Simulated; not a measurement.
# CH$_{4}$InNO$_{3}$: molecular dynamics (part 1 of 2)

System: CH$_{4}$InNO$_{3}$, SMILES [NH2][In]([OH])[C](=O)O.
Method: RKS r2SCAN-d3bjatm/def2-SVP.

The geometry comes from this level: PBE0-D4/def2-TZVP. Figures and captions count atoms from 1; the log counts them from 0 in places.

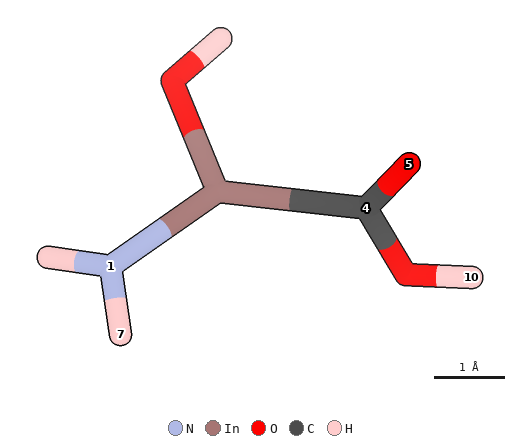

The input geometry (stick view, seen at a tilt; atoms are numbered from 1 in the order of the input). Sticks mark near contacts.

## Input
```yaml
crystal:
  periodic: [false, false, false]
  atoms:
    - {symbol: N, position_ang: [0.382455, -1.568253, 1.644067]}
    - {symbol: In, position_ang: [0.327105, 0.068756, 0.489402]}
    - {symbol: O, position_ang: [1.245059, 1.591753, 1.370438]}
    - {symbol: C, position_ang: [-0.337472, 0.231338, -1.587978]}
    - {symbol: O, position_ang: [0.382045, 0.217791, -2.545083]}
    - {symbol: O, position_ang: [-1.674557, 0.361751, -1.685276]}
    - {symbol: H, position_ang: [-0.317580, -2.281864, 1.511022]}
    - {symbol: H, position_ang: [0.536907, -1.417448, 2.630373]}
    - {symbol: H, position_ang: [1.347029, 2.359971, 0.804880]}
    - {symbol: H, position_ang: [-1.891001, 0.436195, -2.631846]}
basis:
  gaussian: {orbitals: def2-SVP}
hamiltonian: {xc: {name: r2SCAN}, dispersion: d3bjatm}
md: {timestep: 0.5 fs, n_steps: 20, ensemble: nve, temperature: 1500, initial_velocities: maxwell_boltzmann, seed: 736}
```

Launched with:
```bash
dft run in.yaml --threads 2 --pin off --events-out ev --progress --plain --max-ram 32768MiB --backend cpu
```

## Output
```
Functional definition: r2SCAN
  name "r2SCAN"
  cite "Furness, Kaplan, Ning, Perdew & Sun, J. Phys. Chem. Lett. 11, 8208 (2020) doi:10.1021/acs.jpclett.0c02405"
  cite "Furness, Kaplan, Ning, Perdew & Sun, J. Phys. Chem. Lett. 11, 9248 (2020) doi:10.1021/acs.jpclett.0c03077"
  parent r2scan
  parameter k0 = 0.174
  parameter k1 = 0.065
  parameter a1 = 4.9479
  exchange = r2scan_x(k0 = k0, k1 = k1, a1 = a1)
  correlation = r2scan_c
1307 factors; their error is unknown
mean field evaluation 1: about -13880.3305 eV, gradient 9.6e1 eV
mean field evaluation 2: about -13790.5361 eV, gradient 2.1e2 eV
mean field evaluation 4: about -13897.4138 eV, gradient 1.9e1 eV
mean field evaluation 8: about -13898.1632 eV, gradient 5.9e-1 eV
mean field evaluation 16: about -13898.1271 eV, gradient 1.2e-3 eV
mean field -13898.12711475 eV, -510.7467509782 hartree, gradient 4.0e-5 eV, S^2 0.000000; 0 other end points of the search recorded, 0 dependent functions left out
the calculation of the forces begins
reference -13898.12713067 eV, -510.7467515631 hartree; 31, 31 occupied and 85, 85 virtual orbitals, 1307 factors
md step     0: t =     0.00 fs  T =  1500.0 K  F+E_penalty+E_count = -13898.17868689 eV  E_kin = 1.551120 eV  conserved = -13896.62756691 eV  (30 SCF iters)
these checks for a lower state are left out or cut short: starts, cluster_reference, orbital_swaps, neighbouring_geometries, increment
1307 factors; their error is unknown
mean field -13898.04824831 eV, -510.7438526898 hartree, gradient 2.7e-5 eV, S^2 0.000000; 0 other end points of the search recorded, 0 dependent functions left out
[... from here on the field's lines of each further geometry are left out, up to the last ...]
md step     1: t =     0.50 fs  T =  1424.9 K  F+E_penalty+E_count = -13898.09980428 eV  E_kin = 1.473470 eV  conserved = -13896.62633436 eV  (32 SCF iters)
md step     2: t =     1.00 fs  T =  1260.7 K  F+E_penalty+E_count = -13897.92447253 eV  E_kin = 1.303666 eV  conserved = -13896.62080609 eV  (33 SCF iters)
md step     3: t =     1.50 fs  T =  1090.1 K  F+E_penalty+E_count = -13897.74114756 eV  E_kin = 1.127210 eV  conserved = -13896.61393741 eV  (34 SCF iters)
md step     4: t =     2.00 fs  T =  1007.4 K  F+E_penalty+E_count = -13897.65331480 eV  E_kin = 1.041745 eV  conserved = -13896.61157023 eV  (34 SCF iters)
md step     5: t =     2.50 fs  T =  1045.1 K  F+E_penalty+E_count = -13897.69642478 eV  E_kin = 1.080749 eV  conserved = -13896.61567610 eV  (34 SCF iters)
md step     6: t =     3.00 fs  T =  1149.9 K  F+E_penalty+E_count = -13897.81067327 eV  E_kin = 1.189038 eV  conserved = -13896.62163577 eV  (34 SCF iters)
md step     7: t =     3.50 fs  T =  1237.4 K  F+E_penalty+E_count = -13897.90426688 eV  E_kin = 1.279568 eV  conserved = -13896.62469869 eV  (34 SCF iters)
md step     8: t =     4.00 fs  T =  1256.3 K  F+E_penalty+E_count = -13897.92342248 eV  E_kin = 1.299087 eV  conserved = -13896.62433527 eV  (34 SCF iters)
md step     9: t =     4.50 fs  T =  1202.3 K  F+E_penalty+E_count = -13897.86564933 eV  E_kin = 1.243297 eV  conserved = -13896.62235221 eV  (34 SCF iters)
md step    10: t =     5.00 fs  T =  1098.5 K  F+E_penalty+E_count = -13897.75627710 eV  E_kin = 1.135975 eV  conserved = -13896.62030225 eV  (33 SCF iters)
md step    11: t =     5.50 fs  T =   973.4 K  F+E_penalty+E_count = -13897.62530468 eV  E_kin = 1.006613 eV  conserved = -13896.61869154 eV  (33 SCF iters)
md step    12: t =     6.00 fs  T =   852.2 K  F+E_penalty+E_count = -13897.49852580 eV  E_kin = 0.881247 eV  conserved = -13896.61727884 eV  (34 SCF iters)
md step    13: t =     6.50 fs  T =   758.0 K  F+E_penalty+E_count = -13897.39961315 eV  E_kin = 0.783853 eV  conserved = -13896.61576018 eV  (33 SCF iters)
md step    14: t =     7.00 fs  T =   714.3 K  F+E_penalty+E_count = -13897.35310379 eV  E_kin = 0.738617 eV  conserved = -13896.61448660 eV  (34 SCF iters)
md step    15: t =     7.50 fs  T =   738.5 K  F+E_penalty+E_count = -13897.37819497 eV  E_kin = 0.763676 eV  conserved = -13896.61451877 eV  (34 SCF iters)
md step    16: t =     8.00 fs  T =   828.5 K  F+E_penalty+E_count = -13897.47334813 eV  E_kin = 0.856750 eV  conserved = -13896.61659807 eV  (34 SCF iters)
md step    17: t =     8.50 fs  T =   953.5 K  F+E_penalty+E_count = -13897.60623542 eV  E_kin = 0.986024 eV  conserved = -13896.62021148 eV  (33 SCF iters)
md step    18: t =     9.00 fs  T =  1061.6 K  F+E_penalty+E_count = -13897.72179675 eV  E_kin = 1.097792 eV  conserved = -13896.62400458 eV  (34 SCF iters)
md step    19: t =     9.50 fs  T =  1099.4 K  F+E_penalty+E_count = -13897.76339056 eV  E_kin = 1.136855 eV  conserved = -13896.62653570 eV  (34 SCF iters)
the calculation of the forces begins
reference -13897.64544711 eV, -510.7290500190 hartree; 31, 31 occupied and 85, 85 virtual orbitals, 1307 factors
1307 factors; their error is unknown
mean field evaluation 192: about -13897.6818 eV, gradient 5.0e-1 eV
mean field -13897.64543087 eV, -510.7290494219 hartree, gradient 1.3e-5 eV, S^2 0.000000; 1 other end points of the search recorded, 0 dependent functions left out
the calculation of the forces begins
reference -13897.64544711 eV, -510.7290500190 hartree; 31, 31 occupied and 85, 85 virtual orbitals, 1307 factors
md step    20: t =    10.00 fs  T =  1034.9 K  F+E_penalty+E_count = -13897.69646451 eV  E_kin = 1.070196 eV  conserved = -13896.62626874 eV  (31 SCF iters)
```

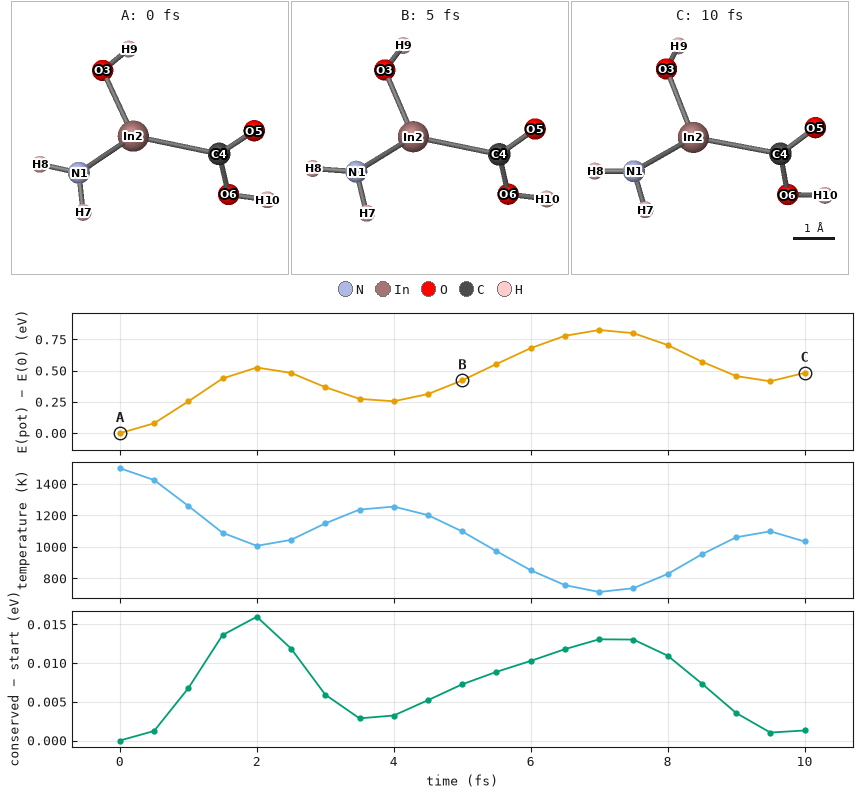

Frames of the molecular dynamics (ball-and-stick, seen at a tilt) above the curves, on which the letters mark them. The trajectory kept here has 21 frames over 10 fs. The temperature starts at 1500 K, ranges from 714 to 1500 K and averages 919 K over the second half. The potential energy ends 0.482 eV above its first value. The conserved quantity stays within 0.016 eV. After an unweighted best fit of the last frame on the first, the root-mean-square displacement is 0.17 Å.

```
Total energy: -13897.69648076 eV, -510.7309254707 hartree
Atom 0 at     0.484028    -1.631676     1.747681 Å, force     0.157523     1.047205    -2.755630 eV/Å
Atom 1 at     0.287679     0.079552     0.493677 Å, force     0.227471    -1.242701     0.672549 eV/Å
Atom 2 at     1.335294     1.537230     1.260697 Å, force     0.593260    -0.328473     0.933725 eV/Å
Atom 3 at    -0.306718     0.206254    -1.627482 Å, force     0.428260    -0.193740     0.338436 eV/Å
Atom 4 at     0.426996     0.301398    -2.566874 Å, force     0.208247     0.167239    -0.379065 eV/Å
Atom 5 at    -1.631408     0.307701    -1.674143 Å, force    -1.344525     0.726237    -0.434862 eV/Å
Atom 6 at    -0.368411    -2.085316     1.485978 Å, force    -0.775187    -1.018036    -0.104477 eV/Å
Atom 7 at     0.500387    -1.647978     2.731252 Å, force     0.152876     0.586965     1.810325 eV/Å
Atom 8 at     1.373808     2.463762     1.080734 Å, force    -0.147246     0.885073    -0.497797 eV/Å
Atom 9 at    -1.947998     0.713105    -2.528653 Å, force     0.499320    -0.629770     0.416795 eV/Å
Dipole moment:    -0.776362     0.219962    -0.095330 e Å
```

## Trajectory as extended XYZ (Å, eV, eV/Å), 21 frames, from step=0 to step=20
```
10
Properties=species:S:1:pos:R:3:forces:R:3 step=0 time_fs=0.0 energy=-13898.17869 temperature=1500.0
N     0.3825   -1.5683    1.6441    0.2193  -0.0639  -0.1170
In    0.3271    0.0688    0.4894   -0.2254   0.0093  -0.2319
O     1.2451    1.5918    1.3704    0.2002   0.0302   0.4315
C    -0.3375    0.2313   -1.5880   -0.2357  -0.0338   0.2263
O     0.3820    0.2178   -2.5451    0.4308   0.0082  -0.5200
O    -1.6746    0.3618   -1.6853   -0.1839  -0.0052   0.3627
H    -0.3176   -2.2819    1.5110   -0.2506  -0.2821  -0.0220
H     0.5369   -1.4174    2.6304    0.0524   0.0347   0.3718
H     1.3470    2.3600    0.8049    0.0300   0.2807  -0.2149
H    -1.8910    0.4362   -2.6318   -0.0372   0.0220  -0.2866
10
Properties=species:S:1:pos:R:3:forces:R:3 step=1 time_fs=0.5 energy=-13898.09980 temperature=1424.9
N     0.3875   -1.5720    1.6522    0.6090   0.5071  -1.9636
In    0.3251    0.0694    0.4896   -0.1905  -0.1184  -0.1504
O     1.2489    1.5882    1.3641    0.2051  -0.1286   0.6121
C    -0.3385    0.2303   -1.5877    0.0455  -0.0566  -0.1367
O     0.3849    0.2219   -2.5472    0.2632   0.0210  -0.2356
O    -1.6700    0.3586   -1.6839   -0.6340   0.1257  -0.4723
H    -0.3104   -2.2543    1.5082   -1.0185  -1.0796  -0.2254
H     0.5296   -1.4404    2.6048    0.3934   0.3691   2.3056
H     1.3506    2.3684    0.8233    0.0391   0.4579  -0.3696
H    -1.9082    0.4559   -2.6458    0.2877  -0.0975   0.6359
10
Properties=species:S:1:pos:R:3:forces:R:3 step=2 time_fs=1.0 energy=-13897.92447 temperature=1260.7
N     0.3927   -1.5757    1.6599    0.9762   1.0102  -3.8821
In    0.3232    0.0701    0.4898   -0.1558  -0.2348  -0.0703
O     1.2528    1.5846    1.3579    0.2239  -0.1957   0.7166
C    -0.3394    0.2293   -1.5874    0.3346  -0.0754  -0.4894
O     0.3877    0.2260   -2.5493    0.0951   0.0309   0.0452
O    -1.6656    0.3554   -1.6827   -1.0632   0.2701  -1.1266
H    -0.3057   -2.2293    1.5049   -1.7444  -1.7741  -0.4378
H     0.5232   -1.4624    2.5848    0.7142   0.6563   4.3231
H     1.3543    2.3780    0.8409    0.0355   0.5445  -0.4487
H    -1.9247    0.4753   -2.6583    0.5841  -0.2319   1.3701
10
Properties=species:S:1:pos:R:3:forces:R:3 step=3 time_fs=1.5 energy=-13897.74115 temperature=1090.1
N     0.3980   -1.5792    1.6670    1.2465   1.3707  -5.3317
In    0.3212    0.0707    0.4899   -0.1242  -0.3368   0.0041
O     1.2567    1.5809    1.3518    0.2596  -0.1459   0.7424
C    -0.3404    0.2282   -1.5873    0.6263  -0.0906  -0.8181
O     0.3906    0.2302   -2.5515   -0.0688   0.0380   0.3126
O    -1.6613    0.3523   -1.6816   -1.4510   0.4114  -1.5810
H    -0.3052   -2.2086    1.5005   -2.2566  -2.2148  -0.6023
H     0.5185   -1.4829    2.5751    0.9191   0.8161   5.8303
H     1.3581    2.3888    0.8573    0.0171   0.5160  -0.4488
H    -1.9399    0.4943   -2.6675    0.8319  -0.3640   1.8925
10
Properties=species:S:1:pos:R:3:forces:R:3 step=4 time_fs=2.0 energy=-13897.65331 temperature=1007.4
N     0.4036   -1.5824    1.6731    1.3469   1.5212  -5.7442
In    0.3193    0.0713    0.4901   -0.0984  -0.4228   0.0693
O     1.2607    1.5773    1.3458    0.3119   0.0227   0.7023
C    -0.3412    0.2271   -1.5873    0.9154  -0.1028  -1.1113
O     0.3934    0.2343   -2.5536   -0.2243   0.0426   0.5579
O    -1.6572    0.3492   -1.6807   -1.7878   0.5383  -1.8515
H    -0.3100   -2.1932    1.4947   -2.4025  -2.2966  -0.6586
H     0.5161   -1.5014    2.5794    0.9308   0.8085   6.2023
H     1.3620    2.4009    0.8727   -0.0152   0.3712  -0.3824
H    -1.9530    0.5123   -2.6722    1.0231  -0.4823   2.2162
10
Properties=species:S:1:pos:R:3:forces:R:3 step=5 time_fs=2.5 energy=-13897.69643 temperature=1045.1
N     0.4093   -1.5854    1.6783    1.2224   1.4202  -4.9688
In    0.3173    0.0720    0.4903   -0.0797  -0.4929   0.1234
O     1.2647    1.5736    1.3399    0.3769   0.2875   0.6203
C    -0.3418    0.2260   -1.5875    1.1959  -0.1125  -1.3602
O     0.3963    0.2384   -2.5556   -0.3681   0.0450   0.7742
O    -1.6534    0.3462   -1.6801   -2.0687   0.6435  -1.9633
H    -0.3206   -2.1833    1.4873   -2.1294  -2.0195  -0.5741
H     0.5158   -1.5180    2.5985    0.7529   0.6751   5.2574
H     1.3658    2.4139    0.8872   -0.0576   0.1323  -0.2733
H    -1.9637    0.5292   -2.6716    1.1553  -0.5789   2.3644
```

Time and hardware: the run behind this (10 atoms in its input) took 81 s (wall time) on 2 threads of AMD EPYC 7R13. The host was shared, and the program was a development build.
